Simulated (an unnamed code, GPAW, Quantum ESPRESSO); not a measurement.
## Angle-resolved view of monolayer P

How far below the vacuum do the levels of monolayer P lie, and where along the normal do they sit?

Calculated with the unnamed code, Quantum ESPRESSO 7.5 and GPAW 26.7.0; DFT, PBE, plane-wave PAW, default files, scalar-relativistic, in the first sound run; inputs show where later runs differ.

## 1. The starting structure

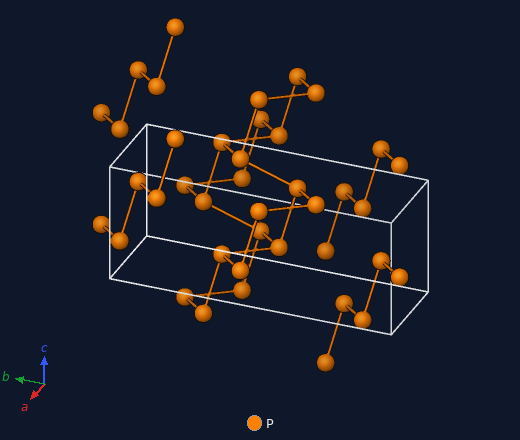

The starting structure, seen from a free direction (phosphorus orange). 2×1×2 cells are drawn. This picture shows the conventional cell, with its axes. Some periodic images of atoms are drawn too.

## 2. The crystal that the slab is cut from

The crystal itself, as given and without relaxation, is the reference for what the surface changes.

The input, input.yaml:

```yaml
crystal:
  lattice:
    - [1.6582, -5.242, 0.0]
    - [1.6582, 5.242, 0.0]
    - [0.0, 0.0, 4.3793]
  atoms:
    - { symbol: P, position: [0.39838, 0.60162, 0.41932] }
    - { symbol: P, position: [0.10162, 0.89838, 0.91932] }
    - { symbol: P, position: [0.60162, 0.39838, 0.58068] }
    - { symbol: P, position: [0.89838, 0.10162, 0.08068] }
kpoints:
  mp_grid: { grid: [8, 8, 6] }
scf:
  occupations: { method: fermi_dirac, width: 0.02 }
  n_extra_bands: 12
hamiltonian:
  xc: pbe
  pseudopotentials: { kind: paw }
output:
  forces: true
  stress: true
  efg: { contact_densities: true }
  dos:
    projected: true
    de: 0.05
    e_range: [-30, 12]
    nscf_kmesh: { grid: [12, 12, 10] }
```

Started as:

```
$ dft run input.yaml --threads 4 --pin off --max-ram 12288MiB --backend cpu --events-out ev --progress --plain --runs-dir out
```

Numbers of over 12 decimals in the logs are rounded to 6 here.

The log of the run:

```text
scf.n_extra_bands = 12 over 10 filled bands (N_el = 20.0): the run solves 22 bands
Engine: dft, x86_64-unknown-linux-gnu
Pseudopotentials: kind: paw
Pseudopotential: P, paw, valence charge 5, recommended cutoff 420 eV (normal), P.paw
Functional definition: PBE
  parameter kappa = 0.804
  parameter beta = 0.066725
  exchange = pbe_x(kappa = kappa, mu = beta*pi^2/3)
  correlation = pbe_c(beta = beta)
Crystal: 4 atoms, lattice volume = 76.132 Å³
Basis set: ecut = 420 eV, 1491 PW (Γ), exchange–correlation on 80×80×60 points (8 copies of the dense FFT grid, shifted against one another)
Bands: 22, of which v1, the nominal top of the filled ones, is band 10 counted from 1 (9 counted from 0)
Symmetry: 8 space group operations
Space group: Cmce (ITA 64), of the structure as read, at distance tolerance 4.2e-5 Å
k-points: 84 of 384
Non-local potential: P, projectors of the file, l = 0: 2, l = 1: 2, l = 2: 2
PAW form: soft (Blöchl's): semilocal exchange-correlation on the pseudo side does not see the compensation charge
PAW one-centre angular grid: P, 110 points (default); XC on 64 Gauss nodes
Initial density: superposition of atomic densities (neutral atoms: chi_scale 0, normalization atom), corrected by the library's trained network
Initial wavefunctions: pseudopotential atomic-orbital guess
Functional: x = pbe(κ = 0.804, μ = 0.219515), c = pbe(β = 0.066725)
SCF iter   1: F=—  HF=-3022.654576 eV  |F-HF|=—  |Δ(HF+E_count)|=         —  Δρ=2.06e-3  dr2=2.10e-3  ethr=1.77e-3  ⟨swp⟩=7.4  Hψ=12172  notcnv=0  defer=75
preconditioner: auto → none  [insulator: Δε(μ)=0.153 eV  Ē_g=12.264 eV  σ=0.020 eV  W_gap=0.96  n_scr=12 (ndim 8)  ℏωp=19.0 eV  f_vac=0.000  D(μ)=0.03/eV (n_scr^D=0)  ε∞_Penn≈3.4]
SCF iter   2: F=—  HF=-3022.654118 eV  |F-HF|=—  |Δ(HF+E_count)|=   4.58e-4  Δρ=1.04e-3  dr2=6.96e-4  ethr=1.05e-5  ⟨swp⟩=3.2  Hψ=4114  notcnv=0  defer=459
SCF iter   3: F=—  HF=-3022.654066 eV  |F-HF|=—  |Δ(HF+E_count)|=   5.19e-5  Δρ=4.57e-4  dr2=1.45e-4  ethr=3.48e-6  ⟨swp⟩=2.0  Hψ=1856  notcnv=0  defer=459
SCF iter   4: F=—  HF=-3022.654079 eV  |F-HF|=—  |Δ(HF+E_count)|=   1.25e-5  Δρ=1.44e-4  dr2=1.17e-5  ethr=7.27e-7  ⟨swp⟩=2.8  Hψ=2535  notcnv=0  defer=459
SCF iter   5: F=—  HF=-3022.654090 eV  |F-HF|=—  |Δ(HF+E_count)|=   1.13e-5  Δρ=5.07e-5  dr2=2.26e-6  ethr=5.84e-8  ⟨swp⟩=2.3  Hψ=2043  notcnv=0  defer=459
SCF iter   6: F=—  HF=-3022.654090 eV  |F-HF|=—  |Δ(HF+E_count)|=   1.64e-8  Δρ=1.57e-5  dr2=4.18e-7  ethr=1.13e-8  ⟨swp⟩=2.5  Hψ=2387  notcnv=0  defer=459
SCF iter   7: F=-3022.654090 eV  HF=-3022.654090 eV  |F-HF|=4.68e-8  |Δ(HF+E_count)|=   1.19e-7  Δρ=6.10e-6  dr2=5.84e-8  ethr=5.00e-10  ⟨swp⟩=11.1  Hψ=10454  notcnv=0
SCF 1 converged in 7 iterations: F = -3022.654090 eV  dr2 = 5.84e-8
  greatest PAW one-centre occupation: 0.811 electrons in one spin orbital (limit 2), on the P atom at site 3 (counted from 0), in its partial waves of l = 0
NSCF: frozen V_eff on 258 k-points
SCF converged after 7 iterations
Free energy (F): -3022.654090 eV
Harris-Foulkes:  -3022.654090 eV  (|F-HF|=4.68e-8)
Internal energy: -3022.654029 eV  (E = F + TS)
E sigma→0 (E₀):  -3022.654059 eV
Entropy (-TS):   -0.000061 eV (-0.015 meV/atom)
Fermi energy:    7.739588 eV
--- Per-component energies (eV) ---
  E_band       = 17.198662
  E_kinetic    = 280.566184
  E_local      = -276.799594  (includes V_loc(G=0)·N_el)
  E_nonlocal   = 135.695849
  E_hartree    = 75.086867
  E_xc         = -245.372787
  E_vxc        = -242.313789  (∫ρ·V_xc dr)
  E_paw        = -2277.327696  (= ΣΔE_a)
  E_vpaw       = -30.121480  (= ΣTr[D̂ρ^β])
  E_aug_tail   = 0.000013  (compensation charges beyond the density's cutoff)
  E_ewald      = -714.502864
  E_smearing   = -0.000061  (= −TS)
  E_closure    = -0.000000  (closes the sum)
  Σ components = -3022.654090   (vs F -3022.654090, Δ=0.00e0)
--- Forces (eV/Å), atoms counted from 1 ---
  atom   1  P      0.00000000     0.09548894     0.05436472
  atom   2  P      0.00000000    -0.09548894     0.05436472
  atom   3  P      0.00000000    -0.09548894    -0.05436472
  atom   4  P      0.00000000     0.09548894    -0.05436472
  max |Σ_I F_I| component: 6.94e-17 eV/Å
--- Stress (GPa, compression-positive) ---
        1.649756       0.000000       0.000000
        0.000000       2.717338       0.000000
        0.000000       0.000000       1.972057
  P = ⅓ Tr σ = 2.1131 GPa (21.131 kbar)
--- PAW observables at the nuclei: V_zz in 10²¹ V/m², potentials from the cell's mean, atoms counted from 1 ---
  atom   1  P  V_zz =    -7.559841   η = 0.0422   by run symmetry: allowed
            electrostatic potential = -1493.031941 V   contact ρ = 16026.602995 e/Å³
  atom   2  P  V_zz =    -7.559841   η = 0.0422   by run symmetry: allowed
            electrostatic potential = -1493.031941 V   contact ρ = 16026.602995 e/Å³
  atom   3  P  V_zz =    -7.559841   η = 0.0422   by run symmetry: allowed
            electrostatic potential = -1493.031941 V   contact ρ = 16026.602995 e/Å³
  atom   4  P  V_zz =    -7.559841   η = 0.0422   by run symmetry: allowed
            electrostatic potential = -1493.031941 V   contact ρ = 16026.602995 e/Å³
--- Band table (eV; the first three rows and the last of 84) ---
  k-point 0: bands = [... 6 lower, 3.5994, 4.8064, 5.0828, 6.2872, 8.3968, 8.7542, 9.5192, 10.6493, ... 8 higher]
  k-point 1: bands = [... 6 lower, 3.7166, 5.0367, 5.4009, 5.8419, 8.7702, 9.3046, 9.5221, 10.3404, ... 8 higher]
  k-point 2: bands = [... 6 lower, 4.0395, 4.8448, 4.8953, 6.9630, 8.7991, 9.1425, 10.0038, 10.9962, ... 8 higher]
  k-point 83: bands = [... 6 lower, 5.0625, 5.0625, 6.0168, 6.0168, 9.0341, 9.0341, 10.2300, 10.2300, ... 8 higher]
```

Wall time 10 s (4 threads of Intel Xeon Platinum 8488C (Sapphire Rapids), shared host); peak memory 0.54 GiB; 22 s of CPU time.

The column dr2 measures how far the density is from self-consistency, as an energy; F and HF (Harris–Foulkes) agree once it is small.

Numbers from this step:

| Item | Value |
| --- | --- |
| free energy | -3022.6541 eV |
| Fermi energy | 7.740 eV |
| symmetry operations | 8 |
| pressure | 2.113 GPa |
| gap on the k-mesh | 0.1562 eV |
| zero of energy | valence-band maximum |
| gap from the DOS mesh | 0.1 eV |
| share of occupied states in no projected shell | 0.0157 of the occupied states in the window |

This run's widths, added to any smearing of the DOS itself: Gaussian 0.35 eV, Lorentzian 0.2 eV. The intensity by binding energy, zero at the valence-band maximum; values in % of the maximum within 13 eV:

| binding energy (eV) | 21.2 eV | 150 eV | 1486.7 eV | 2984.3 eV | 9251.7 eV |
| --- | --- | --- | --- | --- | --- |
| 0.0 | 4.01 | 4.15 | 2.55 | 2.00 | 1.59 |
| 2.5 | 78.8 | 80.6 | 48.2 | 37.3 | 29.1 |
| 5.0 | 64.5 | 67.9 | 43.6 | 35.1 | 28.6 |
| 7.5 | 16.6 | 23.1 | 23.6 | 22.4 | 21.4 |
| 10.0 | 37.3 | 68.8 | 90.5 | 90.5 | 90.5 |
| 12.5 | - | 52.8 | 79.2 | 81.0 | 82.4 |
| 15.0 | - | 35.0 | 53.5 | 54.9 | 56.0 |

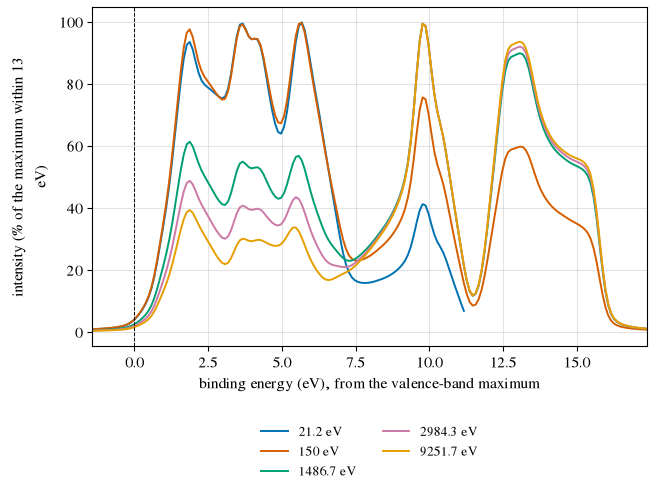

Intensity against binding energy.

The spectra weight each projected shell by its atomic cross section (Dirac–Hartree–Slater) and angular factor, for unpolarised light with the analyser at 90° from the beam. Broadening, on top of any smearing of the DOS itself: a Gaussian of 0.35 eV and a Lorentzian of 0.2 eV plus 0 times the binding energy (full widths). Curves are cut 10 eV under the photon energy, above any shell that the free atom's threshold puts out of reach, or at the lower edge of the window: 11.2 eV at 21.2 eV, 17.4 eV at 150 eV, 17.4 eV at 1486.7 eV, 17.4 eV at 2984.3 eV and 17.4 eV at 9251.7 eV. Dipole terms alone, which is rough above 3 keV; no background, satellites or final-state effects.

How the area divides among the shells (%):

```
shell  21.2 eV  150 eV  1486.7 eV  2984.3 eV  9251.7 eV
 P 3s      5.6    35.2       73.3       84.5       94.5
 P 3p     94.4    64.8       26.7       15.5        5.5
```

## 3. Relaxation

The cut or typed positions aren't at rest, and spectra shift with geometry, so the relaxation comes first. A dispersion term is on.

The cell differs from the one that the last finished run ended in (a 5.498 → 4.379 Å, b 5.498 → 3.316 Å, c 4.379 → 17.131 Å, γ 144.9 → 90.0°).

The input, input.yaml:

```yaml
crystal:
  lattice:
    - [4.3793, 0.0, 0.0]
    - [0.0, 3.3164, 0.0]
    - [0.0, 0.0, 17.13076816]
  atoms:
    - { symbol: P, position: [0.41932, 0.0, 0.562191261] }
    - { symbol: P, position: [0.08068, 0.5, 0.562191261] }
    - { symbol: P, position: [0.91932, 0.5, 0.437808739] }
    - { symbol: P, position: [0.58068, 0.0, 0.437808739] }
kpoints:
  mp_grid: { grid: [6, 6, 1] }
scf:
  occupations: { method: fermi_dirac, width: 0.02 }
  n_extra_bands: 8
hamiltonian:
  xc: pbe
  pseudopotentials: { kind: paw }
  dispersion: d3bj
output:
  forces: true
  write_potential: true
  volumetric_format: []
relax:
  f_tol: 0.03
  max_steps: 45
  cell: { fix: [c, alpha, beta] }
```

The log of the run:

```text
[...]
Crystal: 4 atoms, lattice volume = 248.799 Å³
Basis set: ecut = 420 eV, 4905 PW (Γ), exchange–correlation on 60×48×240 points (8 copies of the dense FFT grid, shifted against one another)
Bands: 18, of which v1, the nominal top of the filled ones, is band 10 counted from 1 (9 counted from 0)
Symmetry: 8 space group operations
[...]
k-points: 16 of 36
[...]
SCF iter   1: F=—  HF=-3023.613261 eV  |F-HF|=—  |Δ(HF+E_count)|=         —  Δρ=1.54e-3  dr2=7.16e-3  ethr=1.77e-3  ⟨swp⟩=11.0  Hψ=2514  notcnv=0
[...]
SCF iter   6: F=-3023.612946 eV  HF=-3023.612946 eV  |F-HF|=4.82e-10  |Δ(HF+E_count)|=   3.70e-7  Δρ=8.49e-7  dr2=2.31e-9  ethr=5.00e-10  ⟨swp⟩=11.0  Hψ=1820  notcnv=0
SCF 1 converged in 6 iterations: F = -3023.612946 eV  dr2 = 2.31e-9
[...]
relax step   1: F+E_penalty+E_count = -3023.61294560 eV  Δ(F+E_penalty+E_count) = +0.000e0 eV  max|allowed force component| = 2.653e-2 eV/Å  Δτ_max = 0.0000 Å  P = -0.037 GPa  Ω = 248.799 Å³  fix = [c, alpha, beta]  reactions: c -0.079 GPa  (6 SCF iters, dr2 threshold 1.00e-7 eV, accepted)
Crystal: 4 atoms, lattice volume = 249.027 Å³
Basis set: ecut = 420 eV, 4909 PW (Γ), exchange–correlation on 60×48×240 points (8 copies of the dense FFT grid, shifted against one another)
[...]
iter 1 solved again at ethr=3.21e-7 eV; its pass at ethr=3.10e-3 eV (dr2=6.42e-5 eV) is discarded
[...]
SCF iter   5: F=-3023.613525 eV  HF=-3023.613525 eV  |F-HF|=7.11e-10  |Δ(HF+E_count)|=   2.62e-9  Δρ=6.63e-7  dr2=1.00e-9  ethr=1.38e-10  ⟨swp⟩=10.0  Hψ=1680  notcnv=0
SCF 2 converged in 5 iterations: F = -3023.613525 eV  dr2 = 1.00e-9
relax step   2: F+E_penalty+E_count = -3023.61352501 eV  Δ(F+E_penalty+E_count) = -5.794e-4 eV  max|allowed force component| = 2.313e-2 eV/Å  Δτ_max = 0.0016 Å  P = -0.008 GPa  Ω = 249.027 Å³  energy of the carried Pulay correction = -8.788e-6 eV  fix = [c, alpha, beta]  reactions: c -0.029 GPa  (5 SCF iters, dr2 threshold 2.76e-8 eV, accepted)
Crystal: 4 atoms, lattice volume = 250.386 Å³
Basis set: ecut = 420 eV, 4949 PW (Γ), exchange–correlation on 60×48×240 points (8 copies of the dense FFT grid, shifted against one another)
[...]
SCF iter   7: F=-3023.613854 eV  HF=-3023.613854 eV  |F-HF|=2.27e-12  |Δ(HF+E_count)|=  5.55e-11  Δρ=2.38e-8  dr2=1.34e-12  ethr=1.00e-12  ⟨swp⟩=7.7  Hψ=1310  notcnv=0
SCF 3 converged in 7 iterations: F = -3023.613854 eV  dr2 = 1.34e-12
relax step   3: F+E_penalty+E_count = -3023.61385368 eV  Δ(F+E_penalty+E_count) = -3.287e-4 eV  max|allowed force component| = 2.160e-2 eV/Å  Δτ_max = 0.0066 Å  P = +0.009 GPa  Ω = 250.386 Å³  energy of the carried Pulay correction = -6.517e-5 eV  fix = [c, alpha, beta]  reactions: c +0.052 GPa  (7 SCF iters, accepted)
[...]
SCF iter   1: F=—  HF=-3023.613921 eV  |F-HF|=—  |Δ(HF+E_count)|=         —  Δρ=6.14e-6  dr2=9.24e-9  ethr=3.71e-6  ⟨swp⟩=3.2  Hψ=3369  notcnv=0
eigensolver tolerance schedule: the retry pair's looser diagonalisation over-reported the residual by 80256.03 of it (diagonalisation noise at an unbounded share of the residual, at the tolerance the schedule requests for it); recorded, not acted on — ethr = c·dr2/N_el stays at c = 1.0e-1
[...]
SCF iter   2: F=—  HF=-3023.613943 eV  |F-HF|=—  |Δ(HF+E_count)|=   2.16e-5  Δρ=3.11e-6  dr2=2.39e-9  ethr=4.62e-11  ⟨swp⟩=4.9  Hψ=829  notcnv=0
[...]
SCF iter   4: F=-3023.613944 eV  HF=-3023.613944 eV  |F-HF|=3.55e-10  |Δ(HF+E_count)|=   2.51e-7  Δρ=9.07e-8  dr2=1.11e-11  ethr=1.00e-12  ⟨swp⟩=13.1  Hψ=2004  notcnv=0
SCF 4 converged in 4 iterations: F = -3023.613944 eV  dr2 = 1.11e-11
relax step   4: F+E_penalty+E_count = -3023.61394445 eV  Δ(F+E_penalty+E_count) = -9.077e-5 eV  max|allowed force component| = 2.158e-2 eV/Å  Δτ_max = 0.0000 Å  P = +0.009 GPa  Ω = 250.386 Å³  fix = [c, alpha, beta]  reactions: c +0.053 GPa  stress off target by 3.04e-2 GPa on what of the cell is left free  SCF on the basis re-selected at this cell (its energy is not comparable with the rows above)  (4 SCF iters)
basis re-selected at this cell: Δ(F+E_penalty+E_count) = -9.077e-5 eV, ΔP = +0.001 GPa vs the last step (what re-selecting the basis moved, of the pressure what is left beyond the Pulay correction that the steps carried, after the strain that the cell walked since its last selection, with what the two solves' SCF thresholds leave and, on support functions, any second-order correction that the steps lacked; it is no m [...]
WARN: The output density's exchange-correlation potential varies sharply where the density is thin. Do not read a vacuum level from v_tot or v_xc, or from such a field of the output density. On a cell that repeats whose density bears no net charge and no dipole along the vacuum's axis use v_es (v_loc + v_h of the components); under efield.dipole_correction with no amplitude use v_es + v_field, which holds any externa [...]
SCF converged after 4 iterations
Free energy (F): -3023.613944 eV
[...]
Internal energy: -3023.613944 eV  (E = F + TS)
E sigma→0 (E₀):  -3023.613944 eV
Fermi energy:    -0.874379 eV
[...]
--- Forces (eV/Å), atoms counted from 1 ---
  atom   1  P     -0.00204456     0.00000000     0.02158214
  atom   2  P      0.00204456    -0.00000000     0.02158214
  atom   3  P     -0.00204456     0.00000000    -0.02158214
  atom   4  P      0.00204456    -0.00000000    -0.02158214
  max |Σ_I F_I| component: 4.34e-19 eV/Å
--- Stress (GPa, compression-positive) ---
        0.005953      -0.000000       0.000000
       -0.000000      -0.030431       0.000000
        0.000000       0.000000       0.052819
  P = ⅓ Tr σ = 0.0094 GPa (0.094 kbar)
--- Band table (eV; the first three rows and the last of 16) ---
  k-point 0: bands = [... 6 lower, -4.7870, -3.1177, -3.0677, -1.2449, -0.5038, 0.2457, 1.4009, 2.1691, ... 4 higher]
  k-point 1: bands = [... 6 lower, -5.6629, -4.0963, -2.9804, -1.3995, -0.1876, 0.7787, 2.4930, 2.8734, ... 4 higher]
  k-point 2: bands = [... 6 lower, -4.8595, -4.0231, -3.1199, -2.2457, -0.2732, 0.6691, 0.9182, 1.4362, ... 4 higher]
  k-point 15: bands = [... 6 lower, -6.1394, -6.1394, -2.5682, -2.5682, 1.1569, 1.1569, 3.0412, 3.0412, ... 4 higher]
--- Relaxed structure (3 steps of the walk, 3 accepted, 1 SCFs on fresh bases) ---
  F+E_penalty+E_count = -3023.61394445 eV   max|allowed force component| = 2.158e-2 eV/Å   (the final SCF, on the basis selected at the relaxed cell)
  cell:  # Å, volume = 250.3857 Å³
    - [4.421104, 0.0, 0.0]
    - [0.0, 3.305993, 0.0]
    - [0.0, 0.0, 17.13076816]
  atoms:
    - { symbol: P, position: [0.417908, 0.0, 0.561893] }
    - { symbol: P, position: [0.082092, 0.500000, 0.561893] }
    - { symbol: P, position: [0.917908, 0.500000, 0.438107] }
    - { symbol: P, position: [0.582092, 0.0, 0.438107] }
```

Wall time 3.8 s (4 threads); peak memory 0.61 GiB.

Relaxation path:

```
step  energy less that of the first step (eV)  largest force component (eV/Å)  pressure (GPa)  volume (Å³)
   1                                   0.0000                          0.0265           -0.04       248.80
   2                                  -0.0006                          0.0231           -0.01       249.03
   3                                  -0.0009                          0.0216            0.01       250.39
  4*                                  -0.0010                          0.0216            0.01       250.39
```

Relaxation steps marked * repeat the geometry before them on a plane-wave basis chosen anew for their cell, so energy and pressure can jump there.

The run keeps the 8 symmetry operations that it works with, so distortions that break them were not tested.

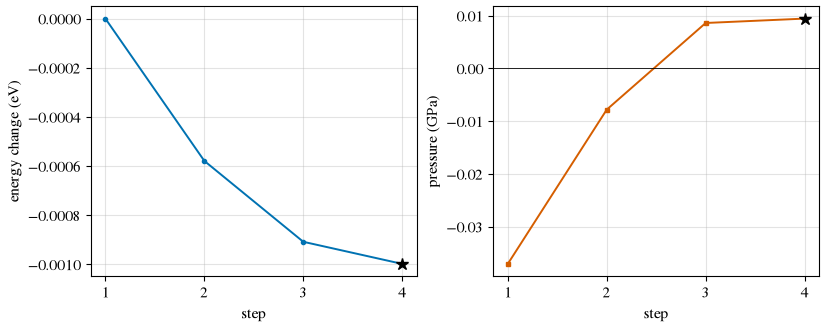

Energy and pressure along the relaxation. Stars mark steps on a basis chosen anew.

| cell as run | before | after | change |
| --- | --- | --- | --- |
| a (Å) | 4.379 | 4.421 | +1.0 % |
| b (Å) | 3.316 | 3.306 | -0.3 % |

The relaxed structure:

```xyz
4
Lattice="4.4211 0.0000 0.0000 0.0000 3.3060 0.0000 0.0000 0.0000 17.1308" Properties=species:S:1:pos:R:3
P     1.8476    0.0000    9.6257
P     0.3629    1.6530    9.6257
P     4.0582    1.6530    7.5051
P     2.5735    0.0000    7.5051
```

A gap read on the k-mesh alone can miss the band edges.

This step gave:

| Item | Value |
| --- | --- |
| free energy | -3023.6139 eV |
| Fermi energy | -0.8744 eV |
| pressure | 0.009447 GPa |
| gap on the k-mesh | 0.7411 eV |
| ionisation potential, upper face | 4.904 eV |
| upper vacuum level less the lowest empty level (Kohn–Sham affinity) | 4.163 eV |
| ionisation potential, lower face | 4.904 eV |

The relaxation ends with a largest force component of 0.022 eV/Å.

(Continued in part 2 of 7.)

[Logs are printed without paths, hosts, clocks, repeated set-up lines and the standing remarks that a program may print on its own settings, such as how far it seeks lower states.]

[Hosts, paths, dates, database ids (printed as entryN), source tags and the programs' standing remarks are cut or masked in the printed files.]

[Maps of the electrostatic potential energy from the unnamed code leave out the sawtooth potential of an applied field or a dipole correction, so their vacuum need not be flat; work functions include it.]
